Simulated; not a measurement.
# Infrared lines of CsI

CsI (space group Fm3̄m, No. 225), a = 7.455 Å. The modes were computed with LDA by linear response. Each line is drawn with a width of 4 cm⁻¹, chosen for the plot; the lines are those of transverse modes, and the longitudinal ones of polar modes lie higher.

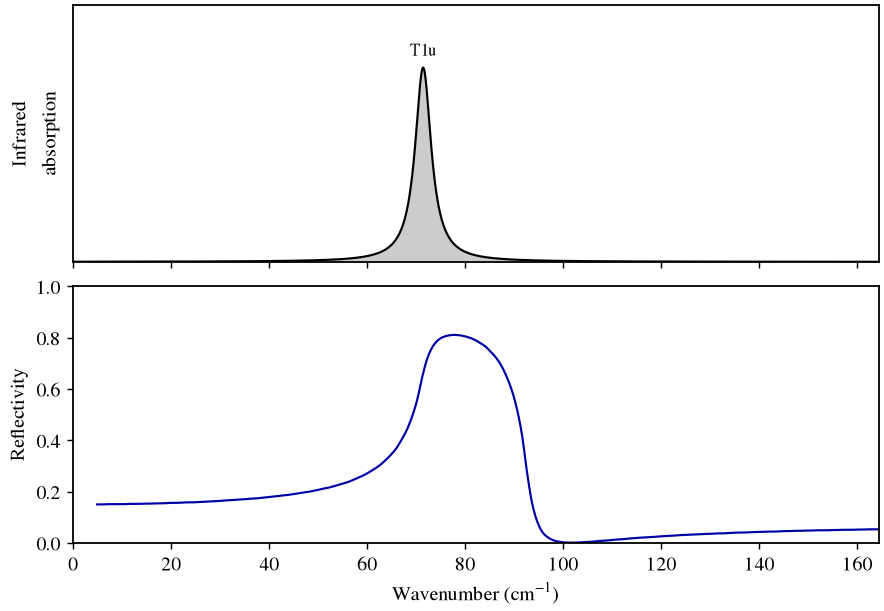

With two atoms in the primitive cell there are 3 optical modes. The two transverse ones lie at 71.5 cm⁻¹; the longitudinal one is lifted by its electric field. The crystal has a centre of inversion, so no mode shows in both spectra. The vibrations raise the dielectric constant from 3.05 (electrons alone) to 5.13. By the Lyddane–Sachs–Teller relation the longitudinal partner of the single infrared mode then lies at 93 cm⁻¹. More than 80 % of the light is reflected from about 75 to 80 cm⁻¹: the reststrahlen band. The reflectivity treats each mode as an oscillator whose damping is assumed to be 2 % of its frequency.

CsI normally takes another structure (Pm3̄m).

Measured cost: 2.8 min on 2 threads of Intel Xeon Platinum 8375C at 2.90GHz (Ice Lake), shared host (DFPT phonons and Raman tensors, LDA, CsI, 2 atoms, k-mesh 4×4×4, cutoff 952.4 eV).
